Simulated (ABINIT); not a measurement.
GW calculation of MoS2 (part 1 of 3)

- system: MoS2 (R3m, 3 atoms in the cell)
- method: Kohn-Sham DFT of a periodic cell, PBE, PseudoDojo NC SR PBE v0.5 standard, GW, no spin polarisation (ABINIT 10.8.3)

The structure derives from an entry of the Crystallography Open Database.

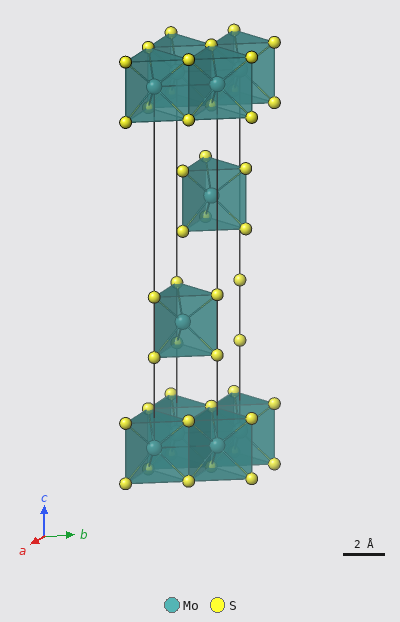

The structure (polyhedral view of the cell 3 times as large as that of the calculation, set on its symmetry axes, seen slightly off an axis; polyhedra are completed across the faces of the cell). An atom can appear more than once, as a periodic image.

Input:
```
# Datasets
ndtset 4

# Pseudopotentials
pp_dirpath "./"
pseudos "Mo.upf, S.upf"

# Structure
acell 6.4149071181 6.4149071181 6.414907118 Angstrom
rprim
     0.2463013058     0.1422021252     0.9587044499
    -0.2463013058     0.1422021252     0.9587044499
     0.0000000000    -0.2844042504     0.9587044499
ntypat 2
znucl 42 16
natom 3
typat 1 2 2
xred
            0.0            0.0            0.0
   0.4170000000   0.4170000000   0.4170000000
            1/4            1/4            1/4

# Plane-wave basis
ecut 36.0

# k points
kptopt 1
ngkpt 3 3 3
nshiftk 1
shiftk 0.0 0.0 0.0
istwfk *1

# Exchange and correlation
ixc 11

# Bands and occupations
occopt 1

# SCF cycle
nstep 80
diemac 6.0

# Output
iomode 3
prteig 0
prtebands 0

# Dataset 1: ground state
nband1 13
tolvrs1 1.0e-12
prtden1 1
prtwf1 0

# Dataset 2: empty bands at fixed density
iscf2 -2
getden2 1
nband2 80
nbdbuf2 6
tolwfr2 1.0e-12
nstep2 120
prtden2 0

# Dataset 3: screening
optdriver3 3
getwfk3 2
nband3 74
ecuteps3 6.0
ecutwfn3 22.0
inclvkb3 2
gwcalctyp3 7

# Dataset 4: self-energy
optdriver4 4
getwfk4 2
nband4 21
ecuteps4 6.0
ecutsigx4 36.0
ecutwfn4 36.0
symsigma4 1
gwcalctyp4 7
getscr4 3
gw_qprange4 0
```

Machine: 1 thread of Arm Neoverse V1, 112 GiB of memory available, shared host.

Command:
```bash
abinit run.abi > log 2>&1
```

What the program printed:
```
.Version 10.8.3 of ABINIT
 DATASET    1 : space group R3 m (#160); Bravais hR (rhombohedral)
================================================================================
 Values of the parameters that define the memory need for DATASET  1.
     intxc =       0    ionmov =       0      iscf =       7    lmnmax =       6
     lnmax =       6     mgfft =      72  mpssoang =       3    mqgrid =    3001
     natom =       3  nloc_mem =       1    nspden =       1   nspinor =       1
    nsppol =       1      nsym =       6    n1xccc =    2501    ntypat =       2
    occopt =       1   xclevel =       2
       mpw =        3714          nfft =      373248          nkpt =           6
================================================================================
================================================================================

 DATASET    2 : space group R3 m (#160); Bravais hR (rhombohedral)
================================================================================
 Values of the parameters that define the memory need for DATASET  2.
     intxc =       0    ionmov =       0      iscf =      -2    lmnmax =       6
     lnmax =       6     mgfft =      72  mpssoang =       3    mqgrid =    3001
     natom =       3  nloc_mem =       1    nspden =       1   nspinor =       1
    nsppol =       1      nsym =       6    n1xccc =    2501    ntypat =       2
    occopt =       1   xclevel =       2
       mpw =        3714          nfft =      373248          nkpt =           6
================================================================================
================================================================================

 DATASET    3 : space group R3 m (#160); Bravais hR (rhombohedral)
================================================================================
 Values of the parameters that define the memory need for DATASET  3.
     intxc =       0    ionmov =       0      iscf =       7    lmnmax =       6
     lnmax =       6     mgfft =      54  mpssoang =       3    mqgrid =    3001
     natom =       3  nloc_mem =       1    nspden =       1   nspinor =       1
    nsppol =       1      nsym =       6    n1xccc =    2501    ntypat =       2
    occopt =       1   xclevel =       2
       mpw =        1794          nfft =      157464          nkpt =           6
================================================================================
================================================================================

 DATASET    4 : space group R3 m (#160); Bravais hR (rhombohedral)
================================================================================
 Values of the parameters that define the memory need for DATASET  4.
     intxc =       0    ionmov =       0      iscf =       7    lmnmax =       6
     lnmax =       6     mgfft =      72  mpssoang =       3    mqgrid =    3001
     natom =       3  nloc_mem =       1    nspden =       1   nspinor =       1
    nsppol =       1      nsym =       6    n1xccc =    2501    ntypat =       2
    occopt =       1   xclevel =       2
       mpw =        3714          nfft =      373248          nkpt =           6
================================================================================
================================================================================

--------------------------------------------------------------------------------
------------- Echo of variables that govern the present computation ------------
--------------------------------------------------------------------------------
 -outvars: echo values of preprocessed input variables --------
            acell      1.2122417576E+01  1.2122417576E+01  1.2122417576E+01 Bohr
              amu      9.59400000E+01  3.20660000E+01
           diemac      6.00000000E+00
             ecut1     3.60000000E+01 Hartree
             ecut2     3.60000000E+01 Hartree
             ecut3     2.20000000E+01 Hartree
             ecut4     3.60000000E+01 Hartree
          ecuteps1     0.00000000E+00 Hartree
          ecuteps2     0.00000000E+00 Hartree
          ecuteps3     6.00000000E+00 Hartree
          ecuteps4     6.00000000E+00 Hartree
         ecutsigx1     0.00000000E+00 Hartree
         ecutsigx2     0.00000000E+00 Hartree
         ecutsigx3     0.00000000E+00 Hartree
         ecutsigx4     3.60000000E+01 Hartree
          ecutwfn1     0.00000000E+00 Hartree
          ecutwfn2     0.00000000E+00 Hartree
          ecutwfn3     2.20000000E+01 Hartree
          ecutwfn4     3.60000000E+01 Hartree
           getden1          0
           getden2          1
           getden3          0
           getden4          0
           getscr1          0
           getscr2          0
           getscr3          0
           getscr4          3
           getwfk1          0
           getwfk2          0
           getwfk3          2
           getwfk4          2
        gwcalctyp1          0
        gwcalctyp2          0
        gwcalctyp3          7
        gwcalctyp4          7
             iscf1          7
             iscf2         -2
             iscf3          7
             iscf4          7
              ixc          11
           jdtset        1    2    3    4
         kptrlatt        3    0    0      0    3    0      0    0    3
          kptrlen      1.79146037E+01
            natom           3
            nband1         13
            nband2         80
            nband3         74
            nband4         21
           nbdbuf1          0
           nbdbuf2          6
           nbdbuf3          0
           nbdbuf4          0
           ndtset           4
            ngfft1         72      72      72
            ngfft2         72      72      72
            ngfft3         54      54      54
            ngfft4         72      72      72
             nkpt           6
           npweps1          0
           npweps2          0
           npweps3        265
           npweps4        265
          npwsigx1          0
          npwsigx2          0
          npwsigx3          0
          npwsigx4       3661
            nstep1         80
            nstep2        120
            nstep3         80
            nstep4         80
             nsym           6
           ntypat           2
        optdriver1          0
        optdriver2          0
        optdriver3          3
        optdriver4          4
           prtden1          1
           prtden2          0
           prtden3          1
           prtden4          1
        prtebands           0
           prteig           0
            prtwf1          0
            prtwf2          1
            prtwf3          1
            prtwf4          1
            rprim      2.4630130580E-01  1.4220212520E-01  9.5870444990E-01
                      -2.4630130580E-01  1.4220212520E-01  9.5870444990E-01
                       0.0000000000E+00 -2.8440425040E-01  9.5870444990E-01
          spgroup         160
           tolvrs1     1.00000000E-12
           tolvrs2     0.00000000E+00
           tolvrs3     0.00000000E+00
           tolvrs4     0.00000000E+00
           tolwfr1     0.00000000E+00
           tolwfr2     1.00000000E-12
           tolwfr3     0.00000000E+00
           tolwfr4     0.00000000E+00
            typat      1  2  2
           xangst      0.0000000000E+00  0.0000000000E+00  0.0000000000E+00
                       4.7842516902E-17  1.1859794830E-11  7.6936499997E+00
                       0.0000000000E+00  7.1100996618E-12  4.6124999998E+00
            xcart      0.0000000000E+00  0.0000000000E+00  0.0000000000E+00
                       9.0409254119E-17  2.2411764139E-11  1.4538891408E+01
                       0.0000000000E+00  1.3436141089E-11  8.7163617554E+00
             xred      0.0000000000E+00  0.0000000000E+00  0.0000000000E+00
                       4.1700000000E-01  4.1700000000E-01  4.1700000000E-01
                       2.5000000000E-01  2.5000000000E-01  2.5000000000E-01
            znucl       42.00000   16.00000

================================================================================

 chkinp: Checking input parameters for consistency, jdtset=   1.

 chkinp: Checking input parameters for consistency, jdtset=   2.

 chkinp: Checking input parameters for consistency, jdtset=   3.

 chkinp: Checking input parameters for consistency, jdtset=   4.

================================================================================
== DATASET  1 ==================================================================

--- !DatasetInfo
iteration_state: {dtset: 1, }
dimensions: {natom: 3, nkpt: 6, mband: 13, nsppol: 1, nspinor: 1, nspden: 1, mpw: 3714, }
cutoff_energies: {ecut:  36.0, pawecutdg:  -1.0, }
electrons: {nelect:   2.60000000E+01, charge:   0.00000000E+00, occopt:   1.00000000E+00, tsmear:   1.00000000E-02, }
meta: {optdriver: 0, ionmov: 0, optcell: 0, iscf: 7, paral_kgb: 0, }
...

 Exchange-correlation functional for the present dataset will be:
  GGA: Perdew-Burke-Ernzerhof functional - ixc=11
  J.P.Perdew, K.Burke, M.Ernzerhof, PRL 77, 3865 (1996)

 Real(R)+Recip(G) space primitive vectors, cartesian coordinates (Bohr,Bohr^-1):
 R(1)=  2.9857673  1.7238335 11.6218157  G(1)=  0.1674611  0.0966837  0.0286817
 R(2)= -2.9857673  1.7238335 11.6218157  G(2)= -0.1674611  0.0966837  0.0286817
 R(3)=  0.0000000 -3.4476671 11.6218157  G(3)=  0.0000000 -0.1933675  0.0286817
 Unit cell volume ucvol=  3.5890253E+02 bohr^3
 Angles (23,13,12)=  2.85174998E+01  2.85174998E+01  2.85174998E+01 degrees

 getcut: wavevector=  0.0000  0.0000  0.0000  ngfft=  72  72  72
         ecut(hartree)=     36.000   => boxcut(ratio)=   2.19969

--- Pseudopotential description ------------------------------------------------
- pspini: atom type   1  psp file is ./Mo.upf
  42.00000  14.00000  171031                  znucl, zion, pspdat
12 -101130 2 -1 1640                          pspcod,pspxc,lmax,lloc,mmax
     nproj     2     2     2

- pspini: atom type   2  psp file is ./S.upf
  16.00000   6.00000  220131                  znucl, zion, pspdat
12 -101130 2 -1 1148                          pspcod,pspxc,lmax,lloc,mmax
     nproj     2     2     2

   8.85053502E+02                                ecore*ucvol(ha*bohr**3)
--------------------------------------------------------------------------------

================================================================================

--- !BeginCycle
iteration_state: {dtset: 1, }
solver: {iscf: 7, nstep: 80, nline: 4, wfoptalg: 0, }
tolerances: {tolvrs: 1.00E-12, }
...

     iter   Etot(hartree)      deltaE(h)  residm     vres2
 ETOT  1  -92.003891324243    -9.200E+01 4.617E-02 1.015E+04
 ETOT  2  -89.873143315061     2.131E+00 3.626E-03 1.314E+05
 ETOT  3  -92.350956230713    -2.478E+00 1.038E-02 1.067E+03
 ETOT  4  -92.379695994736    -2.874E-02 1.881E-03 9.346E+01
 ETOT  5  -92.381334795932    -1.639E-03 2.133E-04 4.346E+00
 ETOT  6  -92.381456462409    -1.217E-04 8.199E-05 3.673E-01
 ETOT  7  -92.381484383044    -2.792E-05 1.209E-05 4.290E-02
 ETOT  8  -92.381490197620    -5.815E-06 7.902E-06 1.057E-02
 ETOT  9  -92.381492161292    -1.964E-06 1.293E-06 3.184E-04
 ETOT 10  -92.381492784065    -6.228E-07 9.514E-07 2.521E-04
 ETOT 11  -92.381493008092    -2.240E-07 1.514E-07 5.293E-05
 ETOT 12  -92.381493086174    -7.808E-08 1.192E-07 3.071E-07
 ETOT 13  -92.381493113224    -2.705E-08 1.875E-08 7.691E-06
 ETOT 14  -92.381493123157    -9.933E-09 1.510E-08 9.707E-07
 ETOT 15  -92.381493126557    -3.400E-09 2.372E-09 2.614E-06
 ETOT 16  -92.381493127838    -1.281E-09 1.912E-09 7.669E-07
 ETOT 17  -92.381493128272    -4.340E-10 3.061E-10 6.662E-07
 ETOT 18  -92.381493128443    -1.711E-10 2.407E-10 2.437E-07
 ETOT 19  -92.381493128495    -5.168E-11 4.019E-11 2.648E-07
 ETOT 20  -92.381493128521    -2.578E-11 2.888E-11 3.106E-08
 ETOT 21  -92.381493128530    -9.095E-12 5.813E-12 2.211E-08
 ETOT 22  -92.381493128532    -1.691E-12 3.507E-12 3.729E-09
 ETOT 23  -92.381493128533    -1.364E-12 9.243E-13 7.652E-09
 ETOT 24  -92.381493128537    -3.851E-12 5.111E-13 4.660E-09
 ETOT 25  -92.381493128530     6.466E-12 1.152E-13 2.047E-09
 ETOT 26  -92.381493128536    -5.855E-12 8.704E-14 2.398E-10
 ETOT 27  -92.381493128534     2.444E-12 1.340E-14 1.554E-10
 ETOT 28  -92.381493128533     1.094E-12 1.082E-14 1.898E-10
 ETOT 29  -92.381493128530     3.027E-12 1.497E-15 3.647E-12
 ETOT 30  -92.381493128531    -1.535E-12 1.806E-15 3.309E-12
 ETOT 31  -92.381493128531     1.279E-13 1.660E-16 1.848E-12
 ETOT 32  -92.381493128532    -1.194E-12 2.075E-16 7.859E-14

 At SCF step   32       vres2   =  7.86E-14 < tolvrs=  1.00E-12 =>converged.

 Cartesian components of stress tensor (hartree/bohr^3)
  sigma(1 1)= -1.56622242E-04  sigma(3 2)= -2.43759590E-13
  sigma(2 2)= -1.56622242E-04  sigma(3 1)=  0.00000000E+00
  sigma(3 3)= -2.08261454E-04  sigma(2 1)=  0.00000000E+00

--- !ResultsGS
iteration_state: {dtset: 1, }
comment   : Summary of ground state results
lattice_vectors:
- [  2.9857673,   1.7238335,  11.6218157, ]
- [ -2.9857673,   1.7238335,  11.6218157, ]
- [  0.0000000,  -3.4476671,  11.6218157, ]
lattice_lengths: [  12.12242,   12.12242,   12.12242, ]
lattice_angles: [ 28.517,  28.517,  28.517, ] # degrees, (23, 13, 12)
lattice_volume:   3.5890253E+02
convergence: {deltae: -1.194E-12, res2:  7.859E-14, residm:  2.075E-16, diffor: null, }
etotal    :  -9.23814931E+01
entropy   :   0.00000000E+00
fermie    :   3.12106508E-01
cartesian_stress_tensor: # hartree/bohr^3
- [ -1.56622242E-04,   0.00000000E+00,   0.00000000E+00, ]
- [  0.00000000E+00,  -1.56622242E-04,  -2.43759590E-13, ]
- [  0.00000000E+00,  -2.43759590E-13,  -2.08261454E-04, ]
pressure_GPa:   5.1144E+00
xred      :
- [  0.0000E+00,   0.0000E+00,   0.0000E+00, Mo]
- [  4.1700E-01,   4.1700E-01,   4.1700E-01,  S]
- [  2.5000E-01,   2.5000E-01,   2.5000E-01,  S]
cartesian_forces: # hartree/bohr
- [ -5.17006618E-19,  -5.70787352E-14,   1.62930369E-03, ]
- [  2.42146186E-18,  -1.53781034E-13,   4.38971723E-03, ]
- [ -1.90445525E-18,   2.10859770E-13,  -6.01902092E-03, ]
force_length_stats: {min:   1.62930369E-03, max:   6.01902092E-03, mean:   4.01268061E-03, }
...

 Integrated electronic density in atomic spheres:
 ------------------------------------------------
 Atom  Sphere_radius  Integrated_density
    1        2.00000         10.54570355
    2        2.00000          3.94836524
    3        2.00000          3.95703449
================================================================================

 ----iterations are completed or convergence reached----

 Mean square residual over all n,k,spin=   27.333E-19; max=  20.748E-17
 reduced coordinates (array xred) for    3 atoms
       0.000000000000      0.000000000000      0.000000000000
       0.417000000000      0.417000000000      0.417000000000
       0.250000000000      0.250000000000      0.250000000000
 rms dE/dt=  5.1168E-02; max dE/dt=  6.9952E-02; dE/dt below (all hartree)
    1      -0.018935465011     -0.018935465011     -0.018935465011
    2      -0.051016482349     -0.051016482349     -0.051016482349
    3       0.069951953806      0.069951953806      0.069951953806

 cartesian coordinates (angstrom) at end:
    1      0.00000000000000     0.00000000000000     0.00000000000000
    2      0.00000000000000     0.00000000001186     7.69364999973191
    3      0.00000000000000     0.00000000000711     4.61249999983927

 cartesian forces (hartree/bohr) at end:
    1     -0.00000000000000    -0.00000000000006     0.00162930368981
    2      0.00000000000000    -0.00000000000015     0.00438971722916
    3     -0.00000000000000     0.00000000000021    -0.00601902091897
 frms,max,avg= 2.5419341E-03 6.0190209E-03   0.000E+00  0.000E+00 -1.849E-10 h/b

 cartesian forces (eV/Angstrom) at end:
    1     -0.00000000000000    -0.00000000000294     0.08378216433349
    2      0.00000000000000    -0.00000000000791     0.22572833571287
    3     -0.00000000000000     0.00000000001084    -0.30951050004636
 frms,max,avg= 1.3071151E-01 3.0951050E-01   0.000E+00  0.000E+00 -9.506E-09 e/A
 length scales= 12.122417576345 12.122417576345 12.122417576156 bohr
              =  6.414907118100  6.414907118100  6.414907118000 angstroms
 Fermi (or HOMO) energy (hartree) =   0.31211   Average Vxc (hartree)=  -0.40293
 Eigenvalues (hartree) for nkpt=   6  k points:
 kpt#   1, nband= 13, wtk=  0.03704, kpt=  0.0000  0.0000  0.0000 (reduced coord)
  -1.94276   -0.99561   -0.98404   -0.98404   -0.24021   -0.17749    0.05896    0.19083
   0.19083    0.23083    0.23083    0.26917    0.27386
 prteigrs : prtvol=0 or 1, do not print more k-points.
```

Run time: the ABINIT run behind this (3 atoms in its input) took 5.3 min of wall time on one thread of Arm Neoverse V1. The machine was shared with other jobs.
